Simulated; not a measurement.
# TiSi2: a test of stability by relaxation, part 2 of 4

The task, for TiSi2: disturb the structure and relax it again.

DFT PBEsol, scalar-relativistic, plane waves, PAW. The steps go on from the part before.

### Step 6. Relaxing from there

Changes to input.yaml since step 5:

```diff
@@ -24 +24,10 @@
   eigenvalues: true
+  write_density: true
+  write_potential: true
+  elf: true
+  volumetric_format: npy
+relax:
+  adjacent_minimum: "off"
+  f_tol: 0.01
+  max_steps: 80
+  cell: { stress_tol: 0.1 }
```

On the command line:

```
> dft run input.yaml --threads 2 --pin off --max-ram 5120MiB --backend cpu --events-out ev --progress --plain --runs-dir out
```

The program printed:

```text
Warning: RAYON_NUM_THREADS=2 ignored (pool sized by the plan → 2); use --threads N
Engine: dft, x86_64-unknown-linux-gnu
Pseudopotentials: kind: paw
Pseudopotential: Ti, paw, valence charge 12, recommended cutoff 420 eV (normal), Ti.paw
Pseudopotential: Si, paw, valence charge 4, recommended cutoff 420 eV (normal), Si.paw
Functional definition: PBEsol
  exchange = pbesol_x
  correlation = pbesol_c
Crystal: 6 atoms, lattice volume = 82.755 Å³
Basis set: ecut = 420 eV, 1601 PW (Γ), exchange–correlation on 80×72×64 points (8 copies of the dense FFT grid, shifted against one another)
Bands: 26, of which v1, the nominal top of the filled ones, is band 20 counted from 1 (19 counted from 0)
Symmetry: 1 space group operations
Space group: P1 (ITA 1), of the structure as read, at distance tolerance 4.4e-5 Å
k-points: 504 of 1000 (time reversal used)
Non-local potential: Ti, projectors of the file, l = 0: 3, l = 1: 2, l = 2: 3, l = 3: 1
Non-local potential: Si, projectors of the file, l = 0: 2, l = 1: 2, l = 2: 2
PAW form: soft (Blöchl's): semilocal exchange-correlation on the pseudo side does not see the compensation charge
PAW frozen core: Ti, regenerated for the run's functional, and the local potential with it (the file was generated under x = pbe(κ = 0.804, μ = 0.2195149727645171), c = pbe(β = 0.06672455060314922))
PAW frozen core: Si, regenerated for the run's functional, and the local potential with it (the file was generated under x = pbe(κ = 0.804, μ = 0.2195149727645171), c = pbe(β = 0.06672455060314922))
PAW one-centre angular grid: Ti, 590 points (default); XC on 64 Gauss nodes
PAW one-centre angular grid: Si, 110 points (default); XC on 64 Gauss nodes
Initial density: superposition of atomic densities (neutral atoms: chi_scale 0, normalization atom), corrected by the library's trained network
Initial wavefunctions: pseudopotential atomic-orbital guess
Functional: x = pbesol(κ = 0.804, μ = 0.12345679012345678), c = pbesol(β = 0.046)
SCF iter   1: F=—  HF=-7437.765457 eV  |F-HF|=—  |Δ(HF+E_count)|=         —  Δρ=4.17e-3  dr2=2.09e-2  ethr=1.77e-3  ⟨swp⟩=5.9  Hψ=64617  notcnv=0
preconditioner: auto → Kerker (q_TF=auto, 2.417 Å⁻¹)  [metal: Δε(μ)=0.007 eV  Ē_g=6.445 eV  σ=0.150 eV  W_gap=0.03  n_scr=16 (ndim 8)  ℏωp=20.0 eV  f_vac=0.000  D(μ)=2.12/eV (n_scr^D=16)]
SCF iter   2: F=—  HF=-7437.761962 eV  |F-HF|=—  |Δ(HF+E_count)|=   3.50e-3  Δρ=2.46e-3  dr2=7.10e-3  ethr=5.21e-5  ⟨swp⟩=1.0  Hψ=17136  notcnv=0
SCF iter   3: F=—  HF=-7437.760239 eV  |F-HF|=—  |Δ(HF+E_count)|=   1.72e-3  Δρ=2.37e-4  dr2=5.83e-5  ethr=1.77e-5  ⟨swp⟩=2.0  Hψ=17749  notcnv=0
SCF iter   4: F=—  HF=-7437.760228 eV  |F-HF|=—  |Δ(HF+E_count)|=   1.17e-5  Δρ=9.08e-5  dr2=7.43e-6  ethr=1.46e-7  ⟨swp⟩=2.0  Hψ=18746  notcnv=0
SCF iter   5: F=—  HF=-7437.760226 eV  |F-HF|=—  |Δ(HF+E_count)|=   1.34e-6  Δρ=2.25e-5  dr2=2.70e-7  ethr=1.86e-8  ⟨swp⟩=2.9  Hψ=22852  notcnv=0
SCF iter   6: F=-7437.760226 eV  HF=-7437.760226 eV  |F-HF|=7.43e-9  |Δ(HF+E_count)|=   2.44e-8  Δρ=3.45e-6  dr2=1.11e-8  ethr=2.50e-10  ⟨swp⟩=11.6  Hψ=83089  notcnv=0
SCF 1 converged in 6 iterations: F = -7437.760226 eV  dr2 = 1.11e-8
relax step   1: F+E_penalty+E_count = -7437.76022636 eV  Δ(F+E_penalty+E_count) = +0.000e0 eV  max|allowed force component| = 5.174e-1 eV/Å  Δτ_max = 0.0000 Å  P = +0.218 GPa  Ω = 82.755 Å³  (6 SCF iters, dr2 threshold 1.00e-7 eV, accepted)
Crystal: 6 atoms, lattice volume = 82.587 Å³
Initial density: handed on by an earlier stage of this run
Initial wavefunctions: those handed on with the density
iter 1 solved again at ethr=5.50e-5 eV; its pass at ethr=3.10e-3 eV (dr2=2.20e-2 eV) is discarded
SCF iter   1: F=—  HF=-7437.807406 eV  |F-HF|=—  |Δ(HF+E_count)|=         —  Δρ=3.36e-3  dr2=2.22e-2  ethr=5.50e-5  ⟨swp⟩=1.2  Hψ=59262  notcnv=0
preconditioner: auto → Kerker (q_TF=auto, 2.418 Å⁻¹)  [metal: Δε(μ)=0.001 eV  Ē_g=6.466 eV  σ=0.150 eV  W_gap=0.00  n_scr=16 (ndim 8)  ℏωp=20.0 eV  f_vac=0.000  D(μ)=2.15/eV (n_scr^D=16)]
SCF iter   2: F=—  HF=-7437.803041 eV  |F-HF|=—  |Δ(HF+E_count)|=   4.37e-3  Δρ=2.07e-3  dr2=9.31e-3  ethr=5.50e-5  ⟨swp⟩=1.0  Hψ=13104  notcnv=0
SCF iter   3: F=—  HF=-7437.800049 eV  |F-HF|=—  |Δ(HF+E_count)|=   2.99e-3  Δρ=2.57e-4  dr2=3.97e-5  ethr=2.33e-5  ⟨swp⟩=2.1  Hψ=18781  notcnv=0
SCF iter   4: F=—  HF=-7437.800050 eV  |F-HF|=—  |Δ(HF+E_count)|=   1.32e-6  Δρ=8.00e-5  dr2=5.40e-6  ethr=9.93e-8  ⟨swp⟩=2.2  Hψ=19650  notcnv=0
iter 5 did not close the SCF: its close was put off for the readings that it lacked (scf_convergence_deferred on its scf_iter line)
SCF iter   5: F=-7437.800049 eV  HF=-7437.800049 eV  |F-HF|=1.01e-7  |Δ(HF+E_count)|=   1.30e-6  Δρ=1.11e-5  dr2=1.27e-7  ethr=1.35e-8  ⟨swp⟩=2.5  Hψ=19997  notcnv=0
SCF iter   6: F=-7437.800049 eV  HF=-7437.800049 eV  |F-HF|=7.38e-9  |Δ(HF+E_count)|=   2.58e-8  Δρ=3.41e-6  dr2=9.11e-9  ethr=3.16e-10  ⟨swp⟩=6.6  Hψ=84432  notcnv=0
SCF 2 converged in 6 iterations: F = -7437.800049 eV  dr2 = 9.11e-9
relax step   2: F+E_penalty+E_count = -7437.80004910 eV  Δ(F+E_penalty+E_count) = -3.982e-2 eV  max|allowed force component| = 1.188e-1 eV/Å  Δτ_max = 0.0374 Å  P = +0.308 GPa  Ω = 82.587 Å³  energy of the carried Pulay correction = +3.219e-5 eV  (6 SCF iters, dr2 threshold 6.00e-7 eV, accepted)
Crystal: 6 atoms, lattice volume = 82.980 Å³
Basis set: ecut = 420 eV, 1605 PW (Γ), exchange–correlation on 80×72×64 points (8 copies of the dense FFT grid, shifted against one another)
iter 1 solved again at ethr=3.02e-6 eV; its pass at ethr=3.10e-3 eV (dr2=1.21e-3 eV) is discarded
SCF iter   1: F=—  HF=-7437.802406 eV  |F-HF|=—  |Δ(HF+E_count)|=         —  Δρ=1.19e-3  dr2=1.26e-3  ethr=3.02e-6  ⟨swp⟩=2.5  Hψ=66626  notcnv=0
preconditioner: auto → Kerker (q_TF=auto, 2.416 Å⁻¹)  [metal: Δε(μ)=0.006 eV  Ē_g=6.446 eV  σ=0.150 eV  W_gap=0.02  n_scr=16 (ndim 8)  ℏωp=20.0 eV  f_vac=0.000  D(μ)=2.15/eV (n_scr^D=16)]
SCF iter   2: F=—  HF=-7437.802164 eV  |F-HF|=—  |Δ(HF+E_count)|=   2.42e-4  Δρ=6.66e-4  dr2=4.09e-4  ethr=3.02e-6  ⟨swp⟩=1.0  Hψ=13104  notcnv=0
SCF iter   3: F=—  HF=-7437.802037 eV  |F-HF|=—  |Δ(HF+E_count)|=   1.27e-4  Δρ=1.13e-4  dr2=1.55e-5  ethr=1.02e-6  ⟨swp⟩=2.1  Hψ=17767  notcnv=0
SCF iter   4: F=—  HF=-7437.802032 eV  |F-HF|=—  |Δ(HF+E_count)|=   4.70e-6  Δρ=2.92e-5  dr2=6.46e-7  ethr=3.87e-8  ⟨swp⟩=2.2  Hψ=19145  notcnv=0
iter 5 did not close the SCF: its close was put off for the readings that it lacked (scf_convergence_deferred on its scf_iter line)
SCF iter   5: F=-7437.802032 eV  HF=-7437.802032 eV  |F-HF|=1.78e-8  |Δ(HF+E_count)|=   1.24e-7  Δρ=8.65e-6  dr2=4.08e-8  ethr=1.61e-9  ⟨swp⟩=2.3  Hψ=21176  notcnv=0
SCF iter   6: F=-7437.802032 eV  HF=-7437.802032 eV  |F-HF|=2.86e-10  |Δ(HF+E_count)|=   9.74e-9  Δρ=1.25e-6  dr2=8.85e-10  ethr=1.02e-10  ⟨swp⟩=5.1  Hψ=71995  notcnv=0
SCF 3 converged in 6 iterations: F = -7437.802032 eV  dr2 = 8.85e-10
relax step   3: F+E_penalty+E_count = -7437.80203208 eV  Δ(F+E_penalty+E_count) = -1.983e-3 eV  max|allowed force component| = 2.813e-2 eV/Å  Δτ_max = 0.0175 Å  P = -0.361 GPa  Ω = 82.980 Å³  energy of the carried Pulay correction = -4.311e-5 eV  (6 SCF iters, dr2 threshold 6.00e-7 eV, accepted)
Crystal: 6 atoms, lattice volume = 82.743 Å³
iter 1 solved again at ethr=4.38e-7 eV; its pass at ethr=3.10e-3 eV (dr2=1.75e-4 eV) is discarded
SCF iter   1: F=—  HF=-7437.802889 eV  |F-HF|=—  |Δ(HF+E_count)|=         —  Δρ=4.45e-4  dr2=2.03e-4  ethr=4.38e-7  ⟨swp⟩=2.2  Hψ=66376  notcnv=0
preconditioner: auto → Kerker (q_TF=auto, 2.417 Å⁻¹)  [metal: Δε(μ)=0.012 eV  Ē_g=6.454 eV  σ=0.150 eV  W_gap=0.04  n_scr=16 (ndim 8)  ℏωp=20.0 eV  f_vac=0.000  D(μ)=2.16/eV (n_scr^D=16)]
SCF iter   2: F=—  HF=-7437.802845 eV  |F-HF|=—  |Δ(HF+E_count)|=   4.46e-5  Δρ=2.42e-4  dr2=6.36e-5  ethr=4.38e-7  ⟨swp⟩=1.0  Hψ=13124  notcnv=0
SCF iter   3: F=—  HF=-7437.802822 eV  |F-HF|=—  |Δ(HF+E_count)|=   2.24e-5  Δρ=4.34e-5  dr2=2.27e-6  ethr=1.59e-7  ⟨swp⟩=2.8  Hψ=19520  notcnv=0
iter 4 did not close the SCF: its close was put off for the readings that it lacked (scf_convergence_deferred on its scf_iter line)
SCF iter   4: F=-7437.802822 eV  HF=-7437.802822 eV  |F-HF|=6.44e-8  |Δ(HF+E_count)|=   6.28e-7  Δρ=1.12e-5  dr2=1.06e-7  ethr=5.67e-9  ⟨swp⟩=2.3  Hψ=18522  notcnv=0
iter 5 did not close the SCF: its close was put off for the readings that it lacked (scf_convergence_deferred on its scf_iter line)
SCF iter   5: F=-7437.802822 eV  HF=-7437.802822 eV  |F-HF|=3.28e-9  |Δ(HF+E_count)|=   1.75e-8  Δρ=2.79e-6  dr2=6.45e-9  ethr=2.64e-10  ⟨swp⟩=2.8  Hψ=21803  notcnv=0
SCF iter   6: F=-7437.802822 eV  HF=-7437.802822 eV  |F-HF|=1.51e-10  |Δ(HF+E_count)|=   1.36e-9  Δρ=4.72e-7  dr2=2.11e-10  ethr=1.61e-11  ⟨swp⟩=5.0  Hψ=66382  notcnv=0
SCF 4 converged in 6 iterations: F = -7437.802822 eV  dr2 = 2.11e-10
relax step   4: F+E_penalty+E_count = -7437.80282172 eV  Δ(F+E_penalty+E_count) = -7.896e-4 eV  max|allowed force component| = 7.711e-3 eV/Å  Δτ_max = 0.0024 Å  P = +0.013 GPa  Ω = 82.743 Å³  energy of the carried Pulay correction = +2.152e-6 eV  (6 SCF iters, dr2 threshold 6.00e-7 eV, accepted)
Crystal: 6 atoms, lattice volume = 82.757 Å³
iter 1 solved again at ethr=1.77e-8 eV; its pass at ethr=3.10e-3 eV (dr2=7.07e-6 eV) is discarded
SCF iter   1: F=—  HF=-7437.802865 eV  |F-HF|=—  |Δ(HF+E_count)|=         —  Δρ=9.76e-5  dr2=8.45e-6  ethr=1.77e-8  ⟨swp⟩=2.1  Hψ=64760  notcnv=0
preconditioner: auto → Kerker (q_TF=auto, 2.417 Å⁻¹)  [metal: Δε(μ)=0.012 eV  Ē_g=6.455 eV  σ=0.150 eV  W_gap=0.04  n_scr=16 (ndim 8)  ℏωp=20.0 eV  f_vac=0.000  D(μ)=2.16/eV (n_scr^D=16)]
SCF iter   2: F=—  HF=-7437.802863 eV  |F-HF|=—  |Δ(HF+E_count)|=   1.75e-6  Δρ=5.50e-5  dr2=2.98e-6  ethr=1.77e-8  ⟨swp⟩=1.0  Hψ=13104  notcnv=0
iter 3 did not close the SCF: its close was put off for the readings that it lacked (scf_convergence_deferred on its scf_iter line)
SCF iter   3: F=-7437.802862 eV  HF=-7437.802862 eV  |F-HF|=3.10e-8  |Δ(HF+E_count)|=   1.04e-6  Δρ=6.77e-6  dr2=5.22e-8  ethr=7.46e-9  ⟨swp⟩=2.1  Hψ=17701  notcnv=0
iter 4 did not close the SCF: its close was put off for the readings that it lacked (scf_convergence_deferred on its scf_iter line)
SCF iter   4: F=-7437.802862 eV  HF=-7437.802862 eV  |F-HF|=1.88e-9  |Δ(HF+E_count)|=   1.85e-8  Δρ=1.99e-6  dr2=3.21e-9  ethr=1.30e-10  ⟨swp⟩=2.0  Hψ=18521  notcnv=0
iter 5 did not close the SCF: its close was put off for the readings that it lacked (scf_convergence_deferred on its scf_iter line)
SCF iter   5: F=-7437.802862 eV  HF=-7437.802862 eV  |F-HF|=2.30e-10  |Δ(HF+E_count)|=  5.38e-10  Δρ=6.31e-7  dr2=3.21e-10  ethr=8.01e-12  ⟨swp⟩=2.8  Hψ=22844  notcnv=0
SCF iter   6: F=-7437.802862 eV  HF=-7437.802862 eV  |F-HF|=3.64e-12  |Δ(HF+E_count)|=  7.28e-11  Δρ=9.65e-8  dr2=5.15e-12  ethr=1.00e-12  ⟨swp⟩=3.9  Hψ=59789  notcnv=0
SCF 5 converged in 6 iterations: F = -7437.802862 eV  dr2 = 5.15e-12
relax step   5: F+E_penalty+E_count = -7437.80286226 eV  Δ(F+E_penalty+E_count) = -4.054e-5 eV  max|allowed force component| = 3.619e-4 eV/Å  Δτ_max = 0.0008 Å  P = -0.000 GPa  Ω = 82.757 Å³  energy of the carried Pulay correction = -3.692e-7 eV  (6 SCF iters, accepted)
Initial wavefunctions: pseudopotential atomic-orbital guess (no wavefunctions were taken with the density)
iter 1 solved again at ethr=5.61e-8 eV; its pass at ethr=3.10e-3 eV (dr2=2.24e-5 eV) is discarded
SCF iter   1: F=—  HF=-7437.802864 eV  |F-HF|=—  |Δ(HF+E_count)|=         —  Δρ=3.11e-7  dr2=3.56e-11  ethr=5.61e-8  ⟨swp⟩=3.1  Hψ=96610  notcnv=0
eigensolver tolerance schedule: the retry pair's looser diagonalisation over-reported the residual by 629829.43 of it (diagonalisation noise at an unbounded share of the residual, at the tolerance the schedule requests for it); recorded, not acted on — ethr = c·dr2/N_el stays at c = 1.0e-1
preconditioner: auto → Kerker (q_TF=auto, 2.417 Å⁻¹)  [metal: Δε(μ)=0.011 eV  Ē_g=6.455 eV  σ=0.150 eV  W_gap=0.04  n_scr=16 (ndim 8)  ℏωp=20.0 eV  f_vac=0.000  D(μ)=2.16/eV (n_scr^D=16)]
SCF iter   2: F=—  HF=-7437.802863 eV  |F-HF|=—  |Δ(HF+E_count)|=   1.85e-6  Δρ=1.41e-7  dr2=7.28e-12  ethr=1.00e-12  ⟨swp⟩=3.0  Hψ=28350  notcnv=0
iter 3 did not close the SCF: its close was put off for the readings that it lacked (scf_convergence_deferred on its scf_iter line)
SCF iter   3: F=-7437.802863 eV  HF=-7437.802863 eV  |F-HF|=9.09e-13  |Δ(HF+E_count)|=  9.09e-13  Δρ=9.44e-8  dr2=3.49e-12  ethr=1.00e-12  ⟨swp⟩=1.0  Hψ=13104  notcnv=0
iter 4 did not close the SCF: its close was put off for the readings that it lacked (scf_convergence_deferred on its scf_iter line)
SCF iter   4: F=-7437.802863 eV  HF=-7437.802863 eV  |F-HF|=0.00e0  |Δ(HF+E_count)|=  9.09e-13  Δρ=5.93e-9  dr2=3.52e-14  ethr=1.00e-12  ⟨swp⟩=1.0  Hψ=13104  notcnv=0
iter 5 did not close the SCF: its close was put off for the readings that it lacked (scf_convergence_deferred on its scf_iter line)
SCF iter   5: F=-7437.802863 eV  HF=-7437.802863 eV  |F-HF|=0.00e0  |Δ(HF+E_count)|=    0.00e0  Δρ=3.12e-9  dr2=5.11e-15  ethr=1.00e-12  ⟨swp⟩=1.0  Hψ=13104  notcnv=0
iter 6 did not close the SCF: its close was put off for the readings that it lacked (scf_convergence_deferred on its scf_iter line)
SCF iter   6: F=-7437.802863 eV  HF=-7437.802863 eV  |F-HF|=1.82e-12  |Δ(HF+E_count)|=  1.82e-12  Δρ=1.62e-9  dr2=1.36e-15  ethr=1.00e-12  ⟨swp⟩=1.0  Hψ=13104  notcnv=0
SCF iter   7: F=-7437.802863 eV  HF=-7437.802863 eV  |F-HF|=9.09e-13  |Δ(HF+E_count)|=  1.82e-12  Δρ=8.71e-10  dr2=5.35e-16  ethr=1.00e-12  ⟨swp⟩=1.4  Hψ=29008  notcnv=0
SCF 6 converged in 7 iterations: F = -7437.802863 eV  dr2 = 5.35e-16
relax step   6: F+E_penalty+E_count = -7437.80286265 eV  Δ(F+E_penalty+E_count) = -3.936e-7 eV  max|allowed force component| = 3.621e-4 eV/Å  Δτ_max = 0.0000 Å  P = -0.000 GPa  Ω = 82.757 Å³  stress off target by 6.71e-3 GPa  SCF on the basis re-selected at this cell (its energy is not comparable with the rows above)  (7 SCF iters)
basis re-selected at this cell: Δ(F+E_penalty+E_count) = -3.936e-7 eV, ΔP = +0.000 GPa vs the last step (what re-selecting the basis moved, of the pressure what is left beyond the Pulay correction that the steps carried, after the strain that the cell walked since its last selection, with what the two solves' SCF thresholds leave and, on support functions, any second-order correction that the steps lacked; it is no measure of the basis error at this ecutwfc). This SCF's stress stands 6.71e-3 GPa from its target on what of the cell is left free (relax.cell.stress_tol is 1.00e-1 GPa) and its largest allowed force component is 3.62e-4 eV/Å (relax.f_tol is 1.00e-2 eV/Å): within both
SCF converged after 7 iterations
Free energy (F): -7437.802863 eV
Harris-Foulkes:  -7437.802863 eV  (|F-HF|=9.09e-13)
Internal energy: -7437.778595 eV  (E = F + TS)
E sigma→0 (E₀):  -7437.790729 eV
Entropy (-TS):   -0.024268 eV (-4.045 meV/atom)
Fermi energy:    12.748114 eV
--- Per-component energies (eV) ---
  E_band       = -206.283337
  E_kinetic    = 721.501100
  E_local      = -2013.261637  (includes V_loc(G=0)·N_el)
  E_nonlocal   = 120.113079
  E_hartree    = 879.681911
  E_xc         = -421.397417
  E_vxc        = -442.550451  (∫ρ·V_xc dr)
  E_paw        = -4040.784086  (= ΣΔE_a)
  E_vpaw       = -351.449466  (= ΣTr[D̂ρ^β])
  E_aug_tail   = 0.000217  (compensation charges beyond the density's cutoff)
  E_ewald      = -2684.036773
  E_core_change = 0.405011  (= ΣΔE_core)
  E_smearing   = -0.024268  (= −TS)
  E_closure    = -0.000000  (closes the sum)
  Σ components = -7437.802863   (vs F -7437.802863, Δ=0.00e0)
--- Forces (eV/Å), atoms counted from 1 ---
  atom   1  Ti    -0.00023626     0.00003861    -0.00001781
  atom   2  Ti     0.00011862    -0.00003896     0.00003581
  atom   3  Si    -0.00007445     0.00021413     0.00015251
  atom   4  Si     0.00026537    -0.00027217    -0.00013007
  atom   5  Si     0.00005894    -0.00030372    -0.00006217
  atom   6  Si    -0.00013221     0.00036211     0.00002173
  max |Σ_I F_I| component: 2.27e-10 eV/Å
--- Stress (GPa, compression-positive) ---
        0.006413      -0.001529      -0.000087
       -0.001529      -0.001037      -0.000459
       -0.000087      -0.000459      -0.006371
  P = ⅓ Tr σ = -0.0003 GPa (-0.003 kbar)
--- Band table (eV; the first three rows and the last of 504) ---
  k-point 0: bands = ["-43.1948", "-43.1634", "-19.7054", "-19.6832", "-19.6061", "-19.5901", "-19.5686", "-19.5618", "0.0827", "5.9834", "7.0655", "7.3026", "7.7004", "8.9221", "9.0186", "10.1960", "10.4472", "10.7268", "10.9826", "11.3615", "11.8018", "14.8414", "15.9370", "16.1898", "16.1987", "16.2864"]
  k-point 1: bands = ["-43.1942", "-43.1640", "-19.7049", "-19.6830", "-19.6088", "-19.5901", "-19.5684", "-19.5617", "0.1899", "5.8440", "6.5355", "7.2229", "8.0038", "8.9542", "9.1969", "10.1495", "10.3907", "10.6778", "11.3560", "11.3957", "11.7807", "14.7354", "15.8897", "15.9570", "16.1874", "16.2971"]
  k-point 2: bands = ["-43.1925", "-43.1656", "-19.7044", "-19.6814", "-19.6166", "-19.5897", "-19.5685", "-19.5608", "0.5049", "5.5014", "5.7011", "7.1478", "8.0143", "8.8576", "9.7199", "9.8046", "10.8133", "10.9428", "11.5592", "11.5980", "12.0372", "14.4299", "15.5881", "15.6723", "15.8494", "15.9400"]
  k-point 503: bands = ["-43.1866", "-43.1712", "-19.7075", "-19.6671", "-19.6463", "-19.5789", "-19.5764", "-19.5564", "2.0782", "3.2382", "4.9764", "6.9534", "7.6907", "8.1333", "10.1341", "10.2674", "10.7802", "11.6657", "12.7127", "12.8921", "13.7813", "14.1439", "14.4853", "15.0414", "15.4547", "15.4629"]
--- Relaxed structure (5 steps of the walk, 5 accepted, 1 SCFs on fresh bases) ---
  F+E_penalty+E_count = -7437.80286265 eV   max|allowed force component| = 3.621e-4 eV/Å   (the final SCF, on the basis selected at the relaxed cell)
  cell:  # Å, volume = 82.7566 Å³
    - [3.062887292591674e-5, 4.090770376014213, 4.24879418155057]
    - [2.380706307141567, 3.348239935629969e-5, 4.248779102871797]
    - [2.3807314301692677, 4.090769339590707, 1.816450757927923e-5]
  atoms:
    - { symbol: Ti, position: [0.7499968876723478, 0.7500063564381287, 0.7500028854314457] }
    - { symbol: Ti, position: [0.4999981989932126, 0.49999753420506865, 0.5000020342974416] }
    - { symbol: Si, position: [0.08621813168607273, 0.41377633518906715, 0.08622889451245427] }
    - { symbol: Si, position: [0.413786660235142, 0.08621712502147238, 0.41376930762549813] }
    - { symbol: Si, position: [0.1637796977925573, 0.8362196409533134, 0.16377533630150898] }
    - { symbol: Si, position: [0.8362204236206677, 0.1637830082929499, 0.8362215418316509] }
```

Wall time 2.8 min (2 threads of Intel Xeon 6975P-C (Granite Rapids), shared host); peak memory 1.2 GiB.

Step by step:

| step | energy from step 1 (eV/cell) | largest force component (eV/Å) | pressure (GPa) | volume (Å³) |
| --- | --- | --- | --- | --- |
| 1 | 0.0000 | 0.5174 | 0.22 | 82.75 |
| 2 | -0.0398 | 0.1188 | 0.31 | 82.59 |
| 3 | -0.0418 | 0.0281 | -0.36 | 82.98 |
| 4 | -0.0426 | 0.0077 | 0.01 | 82.74 |
| 5 | -0.0426 | 0.0004 | 0.00 | 82.76 |
| 6 | -0.0426 | 0.0004 | 0.00 | 82.76 |

Step 1 is the start. Step 6 repeats the geometry before it on a plane-wave basis chosen anew for that cell, so its energy need not be comparable with the rows above.

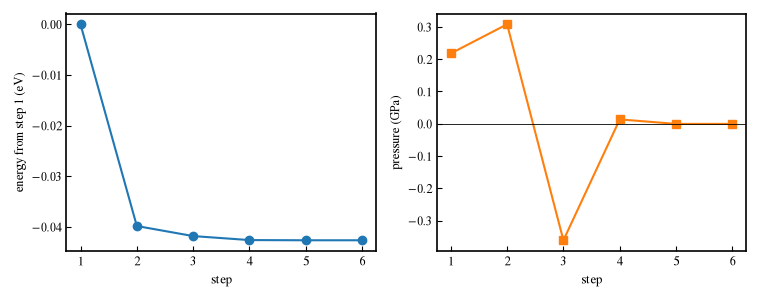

Energy and pressure along the relaxation.

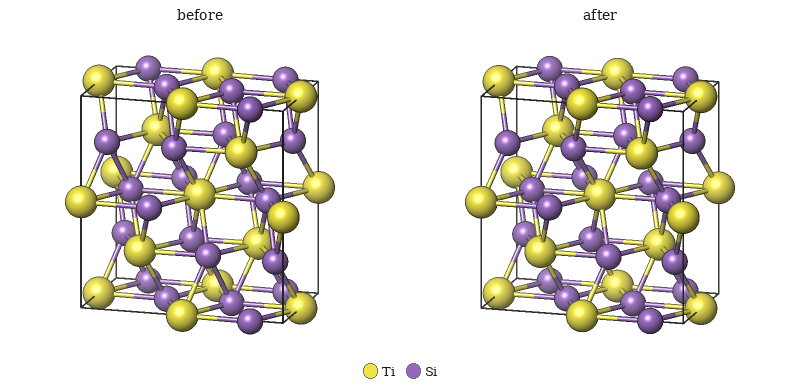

Before and after, at one scale. The change is too small to see at this scale.

|  | before | after | change |
| --- | --- | --- | --- |
| a (Å) | 5.898 | 5.898 | 0.0 % |
| b (Å) | 4.870 | 4.870 | 0.0 % |
| c (Å) | 4.733 | 4.733 | 0.0 % |
| volume (Å³/atom) | 13.79 | 13.79 | 0.0 % |
| shortest distance (Å) | 2.498 | 2.516 | +0.7 % |
| space group (0.01 Å) | P1 | Fddd | changed |

The maps below are laid out on this run's own conventional cell (a, b, c = 4.761, 8.182, 8.498 Å).

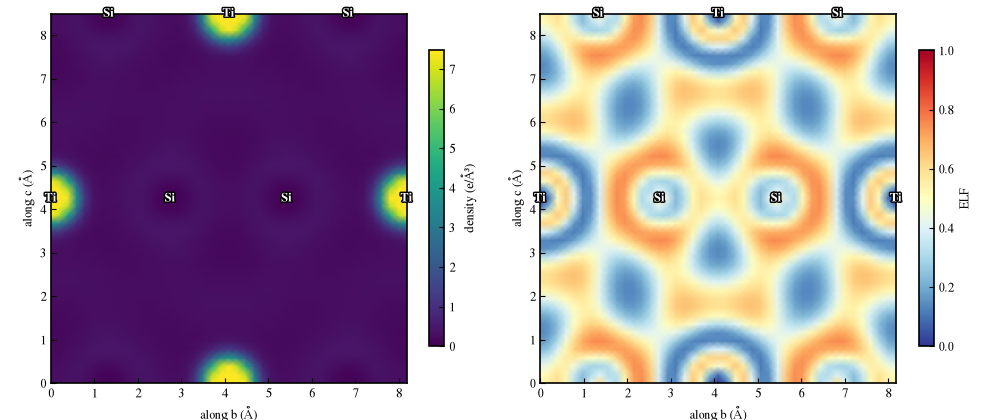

Density (left) and ELF (right) in a lattice plane of the grid's cell (edges 8.18 and 8.50 Å, at 0.000 of the third edge), which holds Ti and Si. Only atoms in the plane are labelled; the density scale stops at 7.47 e/Å³. Both are smooth fields of the valence electrons: close to the nuclei they are not physical.

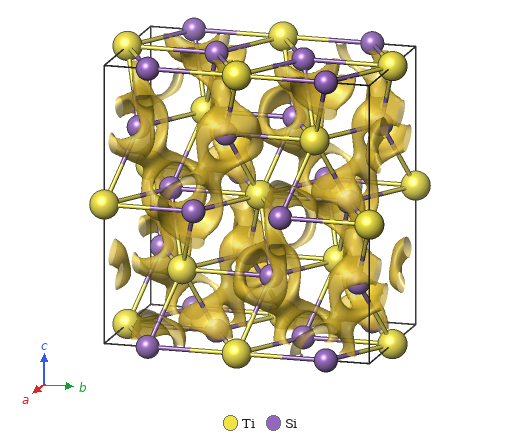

Surface of ELF = 0.71, drawn in one cell.

The highest ELF values outside the cores: 0.77 beside Si, off the lines to its neighbours, 1.0 Å from Si; 0.77 on the Si–Ti line, 0.9 Å from Si.

(Part 2 of 4 ends here.)
